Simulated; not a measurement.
```
Mo S
1.0
     3.18454    0.00000    0.00000
    -1.59227    2.75789    0.00000
     0.00000    0.00000   21.67053
Mo S
2 4
Direct
  0.33333 0.66667 0.85116
  0.66667 0.33333 0.14884
  0.66667 0.33333 0.77963
  0.33333 0.66667 0.07725
  0.66667 0.33333 0.92275
  0.33333 0.66667 0.22037
```

Space group P-3m1; a structure from a database of computed crystals, not necessarily the ambient phase.

Theory: the program Kohn-Sham DFT of a periodic cell, PBE, built-in PAW.

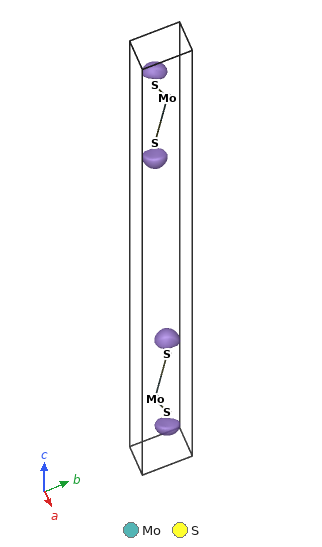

MoS$_{2}$. Isosurface of the ELF at 0.9 (purple), seen at an oblique angle. Only the valence region is drawn (cores and ρ < 0.01 e/Å³ removed). Sticks mark near contacts.

Core electrons are frozen (PAW), and the valence fields are smoothed inside the atomic spheres.

> Describe the localisation domains.

The surface consists of four lobes on S, pointing away from the bonds (lone pairs), counted in one cell of 6 atoms. Any copies at cell faces, edges or corners count once.

Values along the shortest contacts:
Mo–S (2.40 Å): the ELF peaks at about 0.85 in the valence shell of S, 0.8 Å from its nucleus, and is about 0.45 at the midpoint.

Run time: the PBE single point behind this (6 atoms in its input) took 13 s of wall time on 2 threads of Intel Xeon at 2.5 GHz (Skylake/Cascade Lake), with a peak memory of 0.54 GiB. Launch command: `dft run input.yaml --threads 2 --pin off --max-ram 5632MiB --backend cpu --events-out ev --progress --plain --runs-dir out`. The host was shared with other jobs. The program was a development build.
